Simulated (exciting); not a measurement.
## Electron–core-hole interaction in the F K spectrum of RaF2

Wanted: the near-edge spectrum and the bound core excitons at the F K edge of RaF2.

Program: exciting sodium. Level of theory: X-ray absorption, core-level Bethe-Salpeter equation, exchange and statically screened direct term, Tamm-Dancoff, all-electron LAPW+lo PBEsol. Results are calculated unless marked as measured.

The database entry behind the starting cell is an old determination (1936), so it need not match the best structure at ambient conditions.

## Step 1: The starting structure

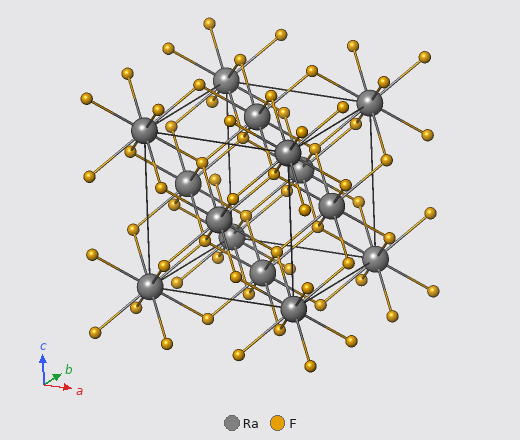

Start, viewed slightly off an axis; radium grey, fluorine orange. This picture shows the conventional cell, with its axes. Some periodic images of atoms are drawn too.

Structure file:

```cif
data_structure
_symmetry_space_group_name_H-M 'Fm-3m'
_symmetry_Int_Tables_number 225
_cell_length_a 6.3680
_cell_length_b 6.3680
_cell_length_c 6.3680
_cell_angle_alpha 90.000
_cell_angle_beta 90.000
_cell_angle_gamma 90.000
_cell_volume 258.23
loop_
_atom_site_label
_atom_site_type_symbol
_atom_site_symmetry_multiplicity
_atom_site_Wyckoff_symbol
_atom_site_fract_x
_atom_site_fract_y
_atom_site_fract_z
_atom_site_occupancy
Ra1 Ra 4 a 0.00000 0.00000 0.00000 1
F1 F 8 c 0.25000 0.25000 0.75000 1
```

Differences between curves are given as r.m.s. difference over r.m.s. height.

## Step 2: Ground state

The species files are the program's own, with muffin-tin radii set in the input.

Contents of input.xml:

```
<input>
  <title>RaF2</title>
  <structure speciespath="." autormt="false" epslat="1.0e-5">
    <crystal>
      <basevect>0.0000000000 6.0168879797 6.0168879797</basevect>
      <basevect>6.0168879797 0.0000000000 6.0168879797</basevect>
      <basevect>6.0168879797 6.0168879797 0.0000000000</basevect>
    </crystal>
    <species speciesfile="Ra.xml" rmt="2.464">
      <atom coord="0.0000000000 0.0000000000 0.0000000000"/>
    </species>
    <species speciesfile="F.xml" rmt="2.300">
      <atom coord="0.7500000000 0.7500000000 0.7500000000"/>
      <atom coord="0.2500000000 0.2500000000 0.2500000000"/>
    </species>
  </structure>
  <groundstate do="fromscratch" xctype="GGA_PBE_SOL" ngridk="4 4 4" rgkmax="7" gmaxvr="14" nempty="8" swidth="0.001" maxscl="100" epsengy="1e-5"/>
</input>
```

Launch:

```console
OMP_NUM_THREADS=1 mpirun -n 2 exciting
```

Numbers of over 12 decimals in the logs are rounded to 6 here.

What it wrote:

```text
EXCITING SODIUM started
********************************************************************************
* Ground-state run starting from atomic densities                              *
********************************************************************************
+ Starting initialization                                                      +
[... lattice and species ...]
 Spin treatment                             :    spin-unpolarised
 Number of Bravais lattice symmetries       :      48
[...]
+ Self-consistent loop stopped                                                 +
 STATE.OUT is written
********************************************************************************
* Groundstate module stopped                                                   *
********************************************************************************
 Total time spent (seconds)                 :        42.77
- CAUTION! Warnings have been written in file WARNING.OUT !                    -
| EXCITING SODIUM stopped                                                      =
[key lines of the parts left out:]
Total energy                               :    -25243.27521481
Fermi energy                               :         0.13349063
```

Elapsed: 44 s, on 2 MPI ranks of Arm Neoverse V2, shared host.

The warnings file holds hints only, no warning.

The mesh shows a gap of 5.96 eV. Core levels (Dirac, from the valence top):

```
atom  level  energy (eV)
   F  1s1/2       -648.8
```

## Step 3: A richer basis for the empty states

Each species file gets more local orbitals, built from u and its energy derivative at 0.15 Ha and u at 0.9 Ha.

input.xml is that of step 2.

Contents of SPECIES.xml, added lines:

```
<lo l="L">  <!-- L = 0, 1, 2, and 3 from Cs on -->
  <wf matchingOrder="0" trialEnergy="0.1500" searchE="false"/>
  <wf matchingOrder="1" trialEnergy="0.1500" searchE="false"/>
  <wf matchingOrder="0" trialEnergy="0.9000" searchE="false"/>
</lo>
```

Launch:

```console
OMP_NUM_THREADS=1 mpirun -n 2 exciting
```

What it wrote:

```text
EXCITING SODIUM started
********************************************************************************
* Ground-state run starting from atomic densities                              *
********************************************************************************
+ Starting initialization                                                      +
[... lattice and species ...]
 Spin treatment                             :    spin-unpolarised
 Number of Bravais lattice symmetries       :      48
[...]
+ Self-consistent loop stopped                                                 +
 STATE.OUT is written
********************************************************************************
* Groundstate module stopped                                                   *
********************************************************************************
 Total time spent (seconds)                 :        25.26
- CAUTION! Warnings have been written in file WARNING.OUT !                    -
| EXCITING SODIUM stopped                                                      =
[key lines of the parts left out:]
Total energy                               :    -25243.27679497
Fermi energy                               :         0.13400317
```

Elapsed: 27 s, on 2 MPI ranks.

Against the first ground state the total energy moves by -14 meV an atom and the gap by -0.02 eV.

## Step 4: Screening, kernels and BSE for F atom 2

The absorber has 4 Ra at 2.76 Å (tetrahedral, site symmetry -43m).

Changes to input.xml since step 3:

```diff
@@ -16,3 +16,20 @@
   </structure>
-  <groundstate do="fromscratch" xctype="GGA_PBE_SOL" ngridk="4 4 4" rgkmax="7" gmaxvr="14" nempty="8" swidth="0.001" maxscl="100" epsengy="1e-5"/>
+  <groundstate do="skip" xctype="GGA_PBE_SOL" ngridk="4 4 4" rgkmax="7" gmaxvr="14" nempty="8" swidth="0.001" maxscl="100" epsengy="1e-5"/>
+  <xs xstype="BSE" ngridk="4 4 4" ngridq="4 4 4" vkloff="0.097 0.273 0.493" rgkmax="7" nempty="28" gqmax="3" lmaxapwwf="5" lmaxemat="2" broad="0.01654" tevout="true">
+    <energywindow intv="23.618 25.235" points="439"/>
+    <screening screentype="full" nempty="49"/>
+    <BSE xas="true" xasspecies="2" xasatom="1" xasedge="K" bsetype="singlet" nstlxas="1 24"/>
+    <qpointset>
+      <qpoint>0 0 0</qpoint>
+    </qpointset>
+    <plan>
+      <doonly task="xsgeneigvec"/>
+      <doonly task="writepmatxs"/>
+      <doonly task="scrgeneigvec"/>
+      <doonly task="scrwritepmat"/>
+      <doonly task="screen"/>
+      <doonly task="scrcoulint"/>
+      <doonly task="exccoulint"/>
+    </plan>
+  </xs>
 </input>
```

Contents of input.xml for the last start (plan only):

```
  <plan>
    <doonly task="bse"/>
  </plan>
```

Launch:

```console
OMP_NUM_THREADS=1 mpirun -n 2 exciting
OMP_NUM_THREADS=2 exciting
```

What it wrote:

```text
| EXCITING SODIUM started for task xsgeneigvec ( 301)                          =
One-shot GS runs for BSE calculations
One-shot GS runs for k+qmt/2 grids
Info(xsgeneigvec): Generating eigenvectors for Q-point      1
Info(xsgeneigvec): Generation of eigenvectors finished
| EXCITING SODIUM started for task writepmatxs ( 320)                          =
Info(writepmatxs): Momentum matrix elements finished
| EXCITING SODIUM started for task scrgeneigvec ( 401)                         =
One-shot GS runs for BSE calculations
One-shot GS runs for k+qmt/2 grids
[...]
Info(setup_bse_block): Setting up RR part of hamiltonian
Info(setup_bse_block): Singlet spin state
Info(bse): Diagonalizing RR Hamiltonian (TDA)
Info(bse): Invoking Lapack routine ZHEEVR
      3072 eigen solutions found in the interval:
         i1=       1 i2=    3072
Info(bse): Writing excition energies and oscillator strengths to text file.
Info(makespectrum_dist): Making spectrum using formula for coupling with time reversed AR basis.
Info(makespectrum_dist): Using formalism for vanishing momentum transfer.
Info(writederived): Writing quantities derived from the macroscopic dielectric function.
Info(bselauncher): Spectrum finished for iqmt=  1
Info(bselauncher): All done for BSE type singlet
```

Elapsed: 14 min, on 2 MPI ranks.

Wall time by task: xsgeneigvec 6.9 s, writepmatxs 7.4 s, scrgeneigvec 4.3 s, scrwritepmat 2.9 s, screen 85 s, scrcoulint 4 min, exccoulint 7.8 min, bse 25 s.

The F K spectrum of F atom 2 (energy from the Kohn–Sham onset, core level to the lowest empty state found on the meshes used, 654.69 eV; the ground-state mesh sets it, and the shifted mesh has its lowest transition 0.30 eV above it; Im ε scaled to the maximum of the singlet run; cut below the end of the band set):

```
E (eV)  Im ε
  -4.0  0.03
  -3.0  0.05
  -2.0  0.11
  -1.0  0.61
   0.0  0.42
   1.0  0.35
   2.0  0.75
   3.0  0.56
   4.0  0.47
   5.0  0.25
   6.0  0.16
   7.0  0.18
   8.0  0.11
   9.0  0.11
  10.0  0.12
  11.0  0.13
  12.0  0.12
  13.0  0.14
  14.0  0.24
  15.0  0.12
  16.0  0.08
```

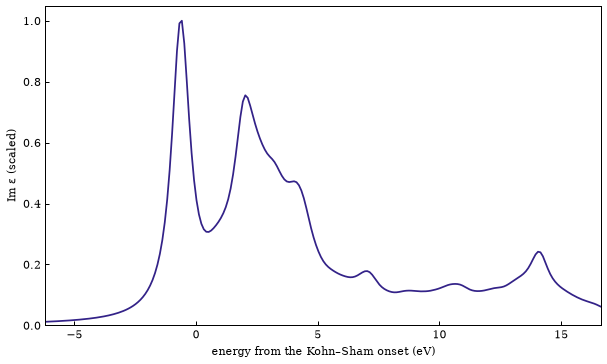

The F K edge of F atom 2.

Maxima (height): -0.6 eV (1.00), 2.0 eV (0.76), 7.0 eV (0.18) and 14.0 eV (0.24).

The Hamiltonian has 3072 rows. The lowest groups of eigenvalues and the brightest ones, on the scale above (the program counts from the shifted mesh's onset, 0.30 eV higher). Core spinors bring spin-forbidden partners, so dark means forbidden by spin or by symmetry, and the shifted mesh splits states that symmetry would keep together:

```
energy (eV)  states within 10 meV  relative strength
     -1.060                     2             9.5e-4
     -0.662                     1               dark
     -0.647                     3               0.47
     -0.629                     2               1.00
     -0.337                     2              0.032
     -0.075                     2             0.0034
      1.904                     2               0.24
      1.967                     2               0.22
      2.007                     2               0.19
      4.120                     1              0.070
      4.414                     2              0.076
```

## Step 5: Independent particles

Changes to input.xml since step 4:

```diff
@@ -20,3 +20,3 @@
     <screening screentype="full" nempty="49"/>
-    <BSE xas="true" xasspecies="2" xasatom="1" xasedge="K" bsetype="singlet" nstlxas="1 24"/>
+    <BSE xas="true" xasspecies="2" xasatom="1" xasedge="K" bsetype="IP" nstlxas="1 24"/>
     <qpointset>
@@ -25,9 +25,3 @@
     <plan>
-      <doonly task="xsgeneigvec"/>
-      <doonly task="writepmatxs"/>
-      <doonly task="scrgeneigvec"/>
-      <doonly task="scrwritepmat"/>
-      <doonly task="screen"/>
-      <doonly task="scrcoulint"/>
-      <doonly task="exccoulint"/>
+      <doonly task="bse"/>
     </plan>
```

Launch:

```console
OMP_NUM_THREADS=2 exciting
```

What it wrote:

```text
| EXCITING SODIUM started for task bse ( 445)                                  =
Info(bselauncher): Init time:    1.308561
Info(bselauncher): Setting up and diagonalizing BSE Hamiltonian.
Info(bselauncher): Using momentum transfer vectors from list :   1 to  1
Info(bselauncher): Distributing qmt-points over   1 processes.
Info(bselauncher): BSE type: IP
Info(bselauncher): Momentum transfer list index: iqmt=  1
Info(bselauncher): Momentum transfer: vqmtl=   0.000   0.000   0.000
Info(bse): Inspecting occupations...
Info(setranges_modxs): Number of non-reduced k-points:       64
[...]
highest unoccupied state:  41
  Opening gap with a scissor of:      0.000/H      0.000/eV
Info(select_transitions): Number of participating transitions:    3072
Info(bse): Selecting transitions...
Info(bse):bsegap (eV):   654.994753
Info(bse): IP requested, nothing much to do
Info(bse): Writing excition energies and oscillator strengths to text file.
Info(makespectrum_dist): Making spectrum using formula for coupling with time reversed AR basis.
Info(makespectrum_dist): Using formalism for vanishing momentum transfer.
Info(writederived): Writing quantities derived from the macroscopic dielectric function.
Info(bselauncher): Spectrum finished for iqmt=  1
Info(bselauncher): All done for BSE type IP
```

Elapsed: 3 s, on 2 threads.

Maxima (height): 1.7 eV (0.30), 4.3 eV (0.36), 6.3 eV (0.82), 9.2 eV (0.31) and 16.3 eV (0.36); 2 lower ones aren't listed. Against the singlet run the r.m.s. difference is 88 %. Moving the earlier curve by +4.3 eV leaves 44 %. The highest maximum lies at 6.3 eV (0.82), against -0.6 eV (1.00).

## Step 6: Exchange alone

Changes to input.xml since step 5:

```diff
@@ -20,3 +20,3 @@
     <screening screentype="full" nempty="49"/>
-    <BSE xas="true" xasspecies="2" xasatom="1" xasedge="K" bsetype="IP" nstlxas="1 24"/>
+    <BSE xas="true" xasspecies="2" xasatom="1" xasedge="K" bsetype="RPA" nstlxas="1 24"/>
     <qpointset>
```

Launch:

```console
OMP_NUM_THREADS=2 exciting
```

What it wrote:

```text
| EXCITING SODIUM started for task bse ( 445)                                  =
Info(bselauncher): Init time:    1.308176
Info(bselauncher): Setting up and diagonalizing BSE Hamiltonian.
Info(bselauncher): Using momentum transfer vectors from list :   1 to  1
Info(bselauncher): Distributing qmt-points over   1 processes.
Info(bselauncher): BSE type: RPA
Info(bselauncher): Momentum transfer list index: iqmt=  1
Info(bselauncher): Momentum transfer: vqmtl=   0.000   0.000   0.000
Info(bse): Inspecting occupations...
Info(setranges_modxs): Number of non-reduced k-points:       64
[...]
Info(setup_bse_block): Setting up RR part of hamiltonian
Info(setup_bse_block): Using RPA approximation
Info(bse): Diagonalizing RR Hamiltonian (TDA)
Info(bse): Invoking Lapack routine ZHEEVR
      3072 eigen solutions found in the interval:
         i1=       1 i2=    3072
Info(bse): Writing excition energies and oscillator strengths to text file.
Info(makespectrum_dist): Making spectrum using formula for coupling with time reversed AR basis.
Info(makespectrum_dist): Using formalism for vanishing momentum transfer.
Info(writederived): Writing quantities derived from the macroscopic dielectric function.
Info(bselauncher): Spectrum finished for iqmt=  1
Info(bselauncher): All done for BSE type RPA
```

It took 26 s on 2 threads.

Maxima (height): 1.7 eV (0.29), 4.4 eV (0.35), 6.3 eV (0.82), 9.3 eV (0.31) and 16.3 eV (0.36); 2 lower ones aren't listed. Against the independent-particle run the r.m.s. difference is 2 %.

## Step 7: Local-field cutoff

Changed against the first singlet run: cutoff of the screened term (bohr⁻¹) from 3 to 4.

Changes to input.xml since step 6:

```diff
@@ -17,6 +17,6 @@
   <groundstate do="skip" xctype="GGA_PBE_SOL" ngridk="4 4 4" rgkmax="7" gmaxvr="14" nempty="8" swidth="0.001" maxscl="100" epsengy="1e-5"/>
-  <xs xstype="BSE" ngridk="4 4 4" ngridq="4 4 4" vkloff="0.097 0.273 0.493" rgkmax="7" nempty="28" gqmax="3" lmaxapwwf="5" lmaxemat="2" broad="0.01654" tevout="true">
+  <xs xstype="BSE" ngridk="4 4 4" ngridq="4 4 4" vkloff="0.097 0.273 0.493" rgkmax="7" nempty="28" gqmax="4" lmaxapwwf="5" lmaxemat="2" broad="0.01654" tevout="true">
     <energywindow intv="23.618 25.235" points="439"/>
     <screening screentype="full" nempty="49"/>
-    <BSE xas="true" xasspecies="2" xasatom="1" xasedge="K" bsetype="RPA" nstlxas="1 24"/>
+    <BSE xas="true" xasspecies="2" xasatom="1" xasedge="K" bsetype="singlet" nstlxas="1 24"/>
     <qpointset>
@@ -25,3 +25,5 @@
     <plan>
-      <doonly task="bse"/>
+      <doonly task="xsgeneigvec"/>
+      <doonly task="screen"/>
+      <doonly task="scrcoulint"/>
     </plan>
```

Contents of input.xml for the exchange start (cutoff and plan only):

```
  gqmax="3"
  <plan>
    <doonly task="exccoulint"/>
  </plan>
```

Contents of input.xml for the last start (plan only):

```
  <plan>
    <doonly task="bse"/>
  </plan>
```

Launch:

```console
OMP_NUM_THREADS=1 mpirun -n 2 exciting
OMP_NUM_THREADS=1 mpirun -n 2 exciting
OMP_NUM_THREADS=2 exciting
```

What it wrote:

```text
| EXCITING SODIUM started for task xsgeneigvec ( 301)                          =
One-shot GS runs for BSE calculations
One-shot GS runs for k+qmt/2 grids
Info(xsgeneigvec): Generating eigenvectors for Q-point      1
Info(xsgeneigvec): Generation of eigenvectors finished
| EXCITING SODIUM started for task screen ( 430)                               =
Info(screenlauncher): Calculating screening for unshifted q-grid.
Info(screenlauncher): Number of q points:       8
Info(screenlauncher): lowest (partially)  unoccupied state:     18
[...]
Info(setup_bse_block): Setting up RR part of hamiltonian
Info(setup_bse_block): Singlet spin state
Info(bse): Diagonalizing RR Hamiltonian (TDA)
Info(bse): Invoking Lapack routine ZHEEVR
      3072 eigen solutions found in the interval:
         i1=       1 i2=    3072
Info(bse): Writing excition energies and oscillator strengths to text file.
Info(makespectrum_dist): Making spectrum using formula for coupling with time reversed AR basis.
Info(makespectrum_dist): Using formalism for vanishing momentum transfer.
Info(writederived): Writing quantities derived from the macroscopic dielectric function.
Info(bselauncher): Spectrum finished for iqmt=  1
Info(bselauncher): All done for BSE type singlet
```

Elapsed: 21 min, on 2 MPI ranks.

The spectrum differs from the singlet run by 5 % r.m.s. The highest maximum lies at -0.7 eV (1.06), against -0.6 eV (1.00). The first bright state moves from -0.65 to -0.68 eV. The kernels miss the short-range part of the Coulomb interaction, its components above their cutoff.

```
E (eV)  first run  this run
  -4.0       0.03      0.03
  -3.0       0.05      0.05
  -2.0       0.11      0.12
  -1.0       0.61      0.69
   0.0       0.42      0.42
   1.0       0.35      0.37
   2.0       0.75      0.77
   3.0       0.56      0.54
   4.0       0.47      0.46
   5.0       0.25      0.23
   6.0       0.16      0.16
   7.0       0.18      0.17
   8.0       0.11      0.11
   9.0       0.11      0.11
  10.0       0.12      0.12
  11.0       0.13      0.12
  12.0       0.12      0.12
  13.0       0.14      0.14
  14.0       0.24      0.23
  15.0       0.12      0.12
  16.0       0.08      0.08
```

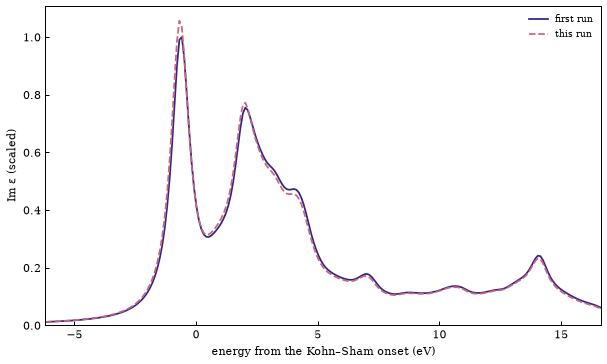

This run beside the first singlet run.

(Continued in part 2 of 2.)

[Banner, clock and machine lines of the logs are left out without a mark of their own.]

[Logs are printed without paths, hosts, clocks, repeated set-up lines and the standing remarks that a program may print on its own settings, such as how far it seeks lower states.]

[Hosts, paths, dates, database ids (printed as entryN), source tags and the programs' standing remarks are cut or masked in the printed files.]
